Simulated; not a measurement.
# Run report: C₂H₉NSi, single-point calculation

- system: C₂H₉NSi
- method: RKS wB97X-V/def2-TZVPP

The geometry comes from this level: PBE0-D4/def2-TZVP.

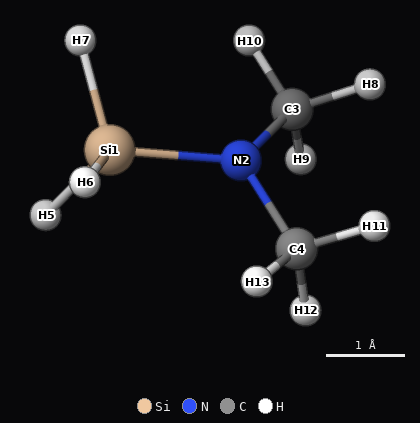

Fig. 1: The structure as given in the input (ball-and-stick view, seen at a tilt; atoms are numbered from 1 in the order of the input).

Key numbers

- outcome: converged
- total energy: −11587.9323 eV
- SCF solution under orbital rotations: stable
- hardware: 8 threads of Arm Neoverse V1, 23 GiB of memory available, shared host
- wall time: 3.9 s (CPU time 27 s)
- peak memory: 0.67 GiB

The input
```yaml
crystal:
  periodic: [false, false, false]
  atoms:
    - {symbol: Si, position_ang: [0.379054, 1.688385, 0.376257]}
    - {symbol: N, position_ang: [-0.136102, 0.119783, -0.097463]}
    - {symbol: C, position_ang: [0.170121, -0.394290, -1.409541]}
    - {symbol: C, position_ang: [-1.291430, -0.493822, 0.509408]}
    - {symbol: H, position_ang: [-0.426910, 2.821726, -0.178859]}
    - {symbol: H, position_ang: [0.292145, 1.771027, 1.858187]}
    - {symbol: H, position_ang: [1.777968, 1.872182, -0.092533]}
    - {symbol: H, position_ang: [0.328995, -1.479075, -1.367923]}
    - {symbol: H, position_ang: [-0.632537, -0.206266, -2.139218]}
    - {symbol: H, position_ang: [1.086047, 0.060177, -1.793987]}
    - {symbol: H, position_ang: [-1.154811, -1.580123, 0.580240]}
    - {symbol: H, position_ang: [-2.217367, -0.314193, -0.058411]}
    - {symbol: H, position_ang: [-1.439565, -0.111820, 1.522023]}
basis:
  gaussian: {orbitals: def2-TZVPP}
hamiltonian: {xc: {name: wB97X-V}}
```

Run as:
```bash
dft run in.yaml --threads 8 --pin off --events-out ev --progress --plain --max-ram 19148MiB
```

What the program printed
```
Functional definition: wB97X-V
  name "wB97X-V"
  cite "Mardirossian & Head-Gordon, Phys. Chem. Chem. Phys. 16, 9904 (2014) doi:10.1039/C3CP54374A"
  cite "Becke, J. Chem. Phys. 107, 8554 (1997) doi:10.1063/1.475007"
  cite "Vydrov & Van Voorhis, J. Chem. Phys. 133, 244103 (2010) doi:10.1063/1.3521275"
  parameter omega = 0.3/bohr
  parameter cx = 0.167
  parameter cx1 = 0.603
  parameter cx2 = 1.194
  parameter css0 = 0.556
  parameter css1 = -0.257
  parameter cos0 = 1.219
  parameter cos1 = -1.850
  parameter b = 6.0
  parameter c = 0.01
  exchange = spin_sum(e_x_unif_sr(omega)*poly(b97_u_x, 1 - cx, cx1, cx2)) + cx*exact_x_sr(omega) + exact_x_lr(omega)
  correlation = spin_sum(e_c_pw_same_spin*poly(b97_u_same, css0, css1))
      + integral(e_c_pw_opposite_spin*poly(b97_u_opposite, cos0, cos1)) + vv10(b, c)
1337 factors; their error is unknown
349 factors; integrals over basis functions are off by at most 1.0e-5 eV
mean field evaluation 1: about -11583.6818 eV, gradient 4.4e1 eV
mean field evaluation 2: about -11584.3572 eV, gradient 4.2e1 eV
mean field evaluation 4: about -11587.9228 eV, gradient 1.9e0 eV
mean field evaluation 8: about -11587.9403 eV, gradient 5.8e-2 eV
mean field evaluation 16: about -11587.9323 eV, gradient 3.1e-5 eV
mean field -11587.93234855 eV, -425.8486592267 hartree, gradient 3.1e-5 eV, S^2 0.000000; 0 other end points of the search recorded, 0 dependent functions left out
reference -11587.93234629 eV, -425.8486591434 hartree; 21, 21 occupied and 240, 240 virtual orbitals, 1337 factors
Total energy: -11587.93234629 eV, -425.8486591434 hartree
```
